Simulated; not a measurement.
## Field-gradient calculation of SiO$_{2}$

SiO$_{2}$ (P6₃22, 12 atoms in the cell), computed with DFT LDA, scalar-relativistic, plane waves, PAW, no spin polarisation.

The structure derives from a Materials Project entry. It belongs to a series of runs on one base structure; here: field gradients and polarisation. Figures and captions count atoms from 1; the log counts them from 0 in places.

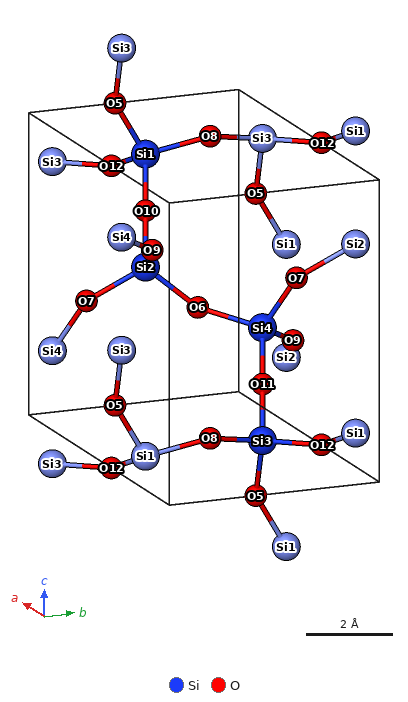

Figure 1. The structure (ball-and-stick view of the cell of the calculation, seen at an oblique angle; neighbours outside the cell are drawn fainter; atoms are numbered from 1 in the order of the input). An atom can appear more than once, as a periodic image.

Input file:
```yaml
crystal:
  lattice:
    - [5.0120154432, 0.0, 0.0]
    - [-2.5060077216, 4.340532698, 0.0]
    - [0.0, 0.0, 8.5396826467]
  atoms:
    - { symbol: Si, position: [0.6666666667, 0.3333333333, 0.9370347137] }
    - { symbol: Si, position: [0.6666666667, 0.3333333333, 0.5629652863] }
    - { symbol: Si, position: [0.3333333333, 0.6666666667, 0.0629652863] }
    - { symbol: Si, position: [0.3333333333, 0.6666666667, 0.4370347137] }
    - { symbol: O, position: [0.0, 0.4114579378, 0.0] }
    - { symbol: O, position: [0.4114579378, 0.4114579378, 0.5] }
    - { symbol: O, position: [0.5885420622, 0.0, 0.5] }
    - { symbol: O, position: [0.5885420622, 0.5885420622, 0.0] }
    - { symbol: O, position: [0.0, 0.5885420622, 0.5] }
    - { symbol: O, position: [0.6666666667, 0.3333333333, 0.75] }
    - { symbol: O, position: [0.3333333333, 0.6666666667, 0.25] }
    - { symbol: O, position: [0.4114579378, 0.0, 0.0] }
basis:
  ecutwfc: 420
kpoints:
  mp_grid: { grid: [6, 6, 4] }
hamiltonian:
  xc: lda
scf:
  occupations: { method: fixed }
output:
  forces: true
  stress: true
  eigenvalues: true
  efg: {}
  polarization: {}
checkpoint:
  read: start.run
  write: ck
  compress: false
  write_wavefunctions: false
  write_every: 100000
```

Machine: 4 threads of Arm Neoverse V1, 24 GiB of memory available, shared host.

Launched with:
```bash
dft run input.yaml --threads 4 --pin off --max-ram 12288MiB --backend cpu --events-out ev --progress --plain --runs-dir out
```

Output:
```
Engine: dft, aarch64-unknown-linux-gnu
Pseudopotentials: kind: paw
Pseudopotential: Si, paw, valence charge 4, recommended cutoff 420 eV (normal), Si.paw
Pseudopotential: O, paw, valence charge 6, recommended cutoff 420 eV (normal), O.paw
Functional definition: SPW92
  exchange = slater_x
  correlation = pw_c
Crystal: 12 atoms, lattice volume = 185.779 Å³
Basis set: ecut = 420 eV, 3671 PW (Γ)
Bands: 44, of which v1, the nominal top of the filled ones, is band 32 counted from 1 (31 counted from 0)
Symmetry: 12 space group operations
Space group: P6322 (ITA 182), of the structure as read, at distance tolerance 5.7e-5 Å
k-points: 21 of 144 (time reversal used)
Non-local potential: Si, projectors of the file, l = 0: 2, l = 1: 2, l = 2: 2
Non-local potential: O, projectors of the file, l = 0: 2, l = 1: 2, l = 2: 1
PAW form: soft (Blöchl's): semilocal exchange-correlation on the pseudo side does not see the compensation charge
PAW frozen core: Si, regenerated for the run's functional, and the local potential with it (the file was generated under x = pbe(κ = 0.804, μ = 0.2195149727645171), c = pbe(β = 0.06672455060314922))
PAW frozen core: O, regenerated for the run's functional, and the local potential with it (the file was generated under x = pbe(κ = 0.804, μ = 0.2195149727645171), c = pbe(β = 0.06672455060314922))
PAW one-centre angular grid: Si, 110 points (default); XC on 64 Gauss nodes
PAW one-centre angular grid: O, 110 points (default); XC on 64 Gauss nodes
Initial density: read from a saved state, or passed on in memory by an earlier SCF of this step, an earlier step, the calling program or the single point that the run made first
Initial wavefunctions: pseudopotential atomic-orbital guess
Functional: x = slater, c = lda
iter 1 solved again at ethr=5.40e-8 eV; its pass at ethr=3.10e-3 eV (dr2=3.46e-5 eV) is discarded
SCF iter   1: F=—  HF=-6890.677630 eV  |F-HF|=—  |Δ(HF+E_count)|=         —  Δρ=4.80e-7  dr2=1.65e-10  ethr=5.40e-8  ⟨swp⟩=3.5  Hψ=6416  notcnv=0  defer=209
eigensolver tolerance schedule: the retry pair's looser diagonalisation over-reported the residual by 209795.26 of it (diagonalisation noise at an unbounded share of the residual, at the tolerance the schedule requests for it); recorded, not acted on — ethr = c·dr2/N_el stays at c = 1.0e-1
preconditioner: auto → Resta (q_TF=auto, 2.284 Å⁻¹)  ε∞=2.8  [insulator: Δε(μ)=5.418 eV  Ē_g=16.418 eV  n_scr=36 (ndim 8)  ℏωp=21.8 eV  f_vac=0.268  ε∞_Penn≈2.8]
SCF iter   2: F=-6890.677630 eV  HF=-6890.677630 eV  |F-HF|=3.64e-11  |Δ(HF+E_count)|=   3.59e-8  Δρ=2.61e-7  dr2=5.07e-11  ethr=1.00e-12  ⟨swp⟩=15.4  Hψ=5827  notcnv=0
SCF 1 converged in 2 iterations: F = -6890.677630 eV  dr2 = 5.07e-11
  greatest PAW one-centre occupation: 0.857 electrons in one spin orbital (limit 2), on the O atom at site 8 (counted from 0), in its partial waves of l = 0
NSCF: frozen V_eff on 25 k-points
SCF converged after 2 iterations
Free energy (F): -6890.677630 eV
Harris-Foulkes:  -6890.677630 eV  (|F-HF|=3.64e-11)
Internal energy: -6890.677630 eV  (E = F + TS)
E sigma→0 (E₀):  -6890.677630 eV
Fermi energy:    0.492545 eV
--- Per-component energies (eV) ---
  E_band       = -414.295526
  E_kinetic    = 1604.032019
  E_local      = -4905.701510  (includes V_loc(G=0)·N_el)
  E_nonlocal   = 502.589267
  E_hartree    = 1821.559596
  E_xc         = -802.718336
  E_vxc        = -939.330713  (∫ρ·V_xc dr)
  E_paw        = -3133.098697  (= ΣΔE_a)
  E_vpaw       = -319.025094  (= ΣTr[D̂ρ^β])
  E_aug_tail   = 0.021393  (compensation charges beyond the density's cutoff)
  E_ewald      = -1978.474056
  E_core_change = 1.112695  (= ΣΔE_core)
  E_smearing   = -0.000000  (= −TS)
  E_closure    = 0.000000  (closes the sum)
  Σ components = -6890.677630   (vs F -6890.677630, Δ=0.00e0)
--- Forces (eV/Å), atoms counted from 1 ---
  atom   1  Si    -0.00000000    -0.00000000     0.00002829
  atom   2  Si     0.00000000    -0.00000000    -0.00002829
  atom   3  Si     0.00000000     0.00000000    -0.00002829
  atom   4  Si     0.00000000     0.00000000     0.00002829
  atom   5  O      0.00011386    -0.00019722     0.00000000
  atom   6  O     -0.00011386    -0.00019722    -0.00000000
  atom   7  O      0.00022773    -0.00000000    -0.00000000
  atom   8  O      0.00011386     0.00019722     0.00000000
  atom   9  O     -0.00011386     0.00019722     0.00000000
  atom  10  O     -0.00000000    -0.00000000    -0.00000000
  atom  11  O      0.00000000     0.00000000    -0.00000000
  atom  12  O     -0.00022773    -0.00000000    -0.00000000
  max |Σ_I F_I| component: 4.59e-18 eV/Å
--- Stress (GPa, compression-positive) ---
       -0.006281       0.000000      -0.000000
        0.000000      -0.006281       0.000000
       -0.000000       0.000000      -0.002076
  P = ⅓ Tr σ = -0.0049 GPa (-0.049 kbar)
--- PAW observables at the nuclei: V_zz in 10²¹ V/m², potentials from the cell's mean, atoms counted from 1 ---
  atom   1  Si V_zz =    -0.081188   η = 0.0000   by run symmetry: allowed
            electrostatic potential = -1353.318085 V   contact ρ = none
  atom   2  Si V_zz =    -0.081188   η = 0.0000   by run symmetry: allowed
            electrostatic potential = -1353.318085 V   contact ρ = none
  atom   3  Si V_zz =    -0.081188   η = 0.0000   by run symmetry: allowed
            electrostatic potential = -1353.318085 V   contact ρ = none
  atom   4  Si V_zz =    -0.081188   η = 0.0000   by run symmetry: allowed
            electrostatic potential = -1353.318085 V   contact ρ = none
  atom   5  O  V_zz =    +9.068087   η = 0.1513   by run symmetry: allowed
            electrostatic potential = -616.952685 V   contact ρ = none
  atom   6  O  V_zz =    +9.068087   η = 0.1513   by run symmetry: allowed
            electrostatic potential = -616.952685 V   contact ρ = none
  atom   7  O  V_zz =    +9.068087   η = 0.1513   by run symmetry: allowed
            electrostatic potential = -616.952685 V   contact ρ = none
  atom   8  O  V_zz =    +9.068087   η = 0.1513   by run symmetry: allowed
            electrostatic potential = -616.952685 V   contact ρ = none
  atom   9  O  V_zz =    +9.068087   η = 0.1513   by run symmetry: allowed
            electrostatic potential = -616.952685 V   contact ρ = none
  atom  10  O  V_zz =    +9.805859   η = 0.0000   by run symmetry: allowed
            electrostatic potential = -616.927922 V   contact ρ = none
  atom  11  O  V_zz =    +9.805859   η = 0.0000   by run symmetry: allowed
            electrostatic potential = -616.927922 V   contact ρ = none
  atom  12  O  V_zz =    +9.068087   η = 0.1513   by run symmetry: allowed
            electrostatic potential = -616.952685 V   contact ρ = none
--- Band table (eV; the first three rows and the last of 21) ---
  k-point 0: bands = ["-18.7878", "-18.3735", "-17.3142", "-16.6271", "-16.6096", "-16.6096", "-16.5973", "-16.5973", "-9.3050", "-8.0156", "-6.1343", "-5.3990", "-5.3715", "-5.3715", "-5.1871", "-5.1871", "-2.6641", "-2.1806", "-2.1806", "-1.8213", "-1.8213", "-1.5709", "-1.4798", "-1.4798", "-1.4327", "-1.4327", "-0.3938", "-0.3499", "-0.3499", "-0.3370", "0.4283", "0.4283", "5.9102", "8.2437", "8.5598", "9.2542", "9.7555", "9.7555", "10.3713", "10.4476", "10.4476", "10.7925", "12.1945", "12.1945"]
  k-point 1: bands = ["-18.7430", "-18.4594", "-17.1910", "-16.7148", "-16.6093", "-16.6063", "-16.6006", "-16.5976", "-9.1526", "-8.2665", "-5.9617", "-5.4682", "-5.4101", "-5.2844", "-5.2772", "-5.1419", "-2.5170", "-2.1724", "-2.1167", "-1.9129", "-1.8867", "-1.7458", "-1.4711", "-1.4549", "-1.4383", "-1.4314", "-0.3926", "-0.3826", "-0.3437", "-0.0507", "0.1584", "0.4925", "6.1278", "7.4952", "9.2878", "9.4492", "9.4744", "9.8979", "10.3084", "10.3130", "10.5400", "11.0624", "11.7380", "12.2181"]
  k-point 2: bands = ["-18.6191", "-18.6191", "-16.9377", "-16.9377", "-16.6055", "-16.6055", "-16.6014", "-16.6014", "-8.7512", "-8.7512", "-5.6709", "-5.6709", "-5.3750", "-5.3750", "-5.1804", "-5.1804", "-2.1440", "-2.1440", "-2.0741", "-2.0741", "-2.0079", "-2.0079", "-1.4499", "-1.4499", "-1.4370", "-1.4370", "-0.3616", "-0.3616", "-0.1722", "-0.1722", "0.3001", "0.3001", "6.7049", "6.7049", "9.5402", "9.5402", "9.8822", "9.8822", "10.0661", "10.0661", "10.9437", "10.9437", "11.9214", "11.9214"]
  k-point 20: bands = ["-18.0922", "-18.0922", "-17.5988", "-17.5988", "-16.6551", "-16.6551", "-16.6390", "-16.6390", "-7.7762", "-7.7762", "-6.4740", "-6.4740", "-4.9938", "-4.9938", "-4.7917", "-4.7917", "-2.7131", "-2.7131", "-2.4446", "-2.4446", "-1.8619", "-1.8619", "-1.6725", "-1.6725", "-0.9926", "-0.9926", "-0.7695", "-0.7695", "-0.2427", "-0.2427", "-0.0927", "-0.0927", "8.9789", "8.9789", "9.2017", "9.2017", "9.2297", "9.2297", "10.5315", "10.5315", "10.7062", "10.7062", "11.2030", "11.2030"]
--- Formal polarisation (Berry phase): one branch of a lattice of values; only differences between neighbouring runs are physical ---
  axis  mesh            electronic          ionic      p = total  spread (rad)  least overlap  resolved gap  δp at fixed H ≤   (phases in cycles; p mod 2; gap in eV; gap and δp judge the states as solved, not the mesh's step, its correction or the SCF's stop)
  b1    6×6×4           0.00000000    26.00000000    26.00000000      0.000899         0.9743        5.4819           2.7e-6
  b2    6×6×4           0.00000000    26.00000000    26.00000000      0.000899         0.9743        5.4819           2.7e-6
  b3    6×6×4           0.00000000    23.00000000    23.00000000      0.000017         0.9848        5.4819           1.7e-6
  quantum along a1:   0.05395668 e/Å² =    86.448134 µC/cm²
  quantum along a2:   0.05395668 e/Å² =    86.448134 µC/cm²
  quantum along a3:   0.09193366 e/Å² =   147.293966 µC/cm²
  P = (  0.35071843,   0.60746214,   1.05723712) e/Å² = (  561.912874,   973.261647,  1693.880612) µC/cm²  (mod the quanta)
```

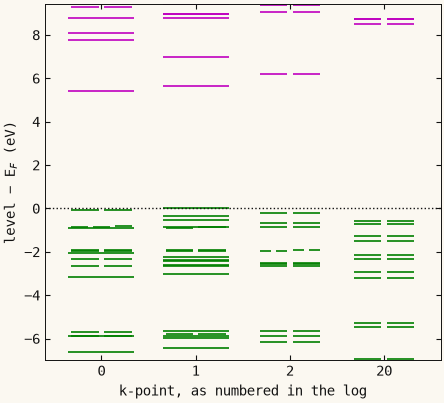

Figure 2. Kohn–Sham levels near the Fermi level (dotted) at the few k-points that the log prints; levels within 0.02 eV of each other stand side by side. Among these points the highest filled and lowest empty levels are 5.42 eV apart, which is the gap on the mesh.

Key numbers:

| quantity | value |
| --- | --- |
| outcome | converged |
| space group (tolerance 0.01 Å) | P6₃22 (182) |
| electrons treated | 64 |
| free energy | −6890.6776 eV |
| Fermi energy | 0.493 eV |
| gap on the k-point mesh | 5.42 eV |
| pressure | 0.00 GPa |
| field gradient V_zz (10²¹ V/m²) | Si −0.0812, Si −0.0812, Si −0.0812, Si −0.0812, O 9.07, O 9.07, O 9.07, O 9.07 (the first 8 of 12 sites) |
| largest force (length of the vector) | under 0.001 eV/Å |
| wall time | 14 s (CPU time 52 s) |
| peak memory | 0.69 GiB |
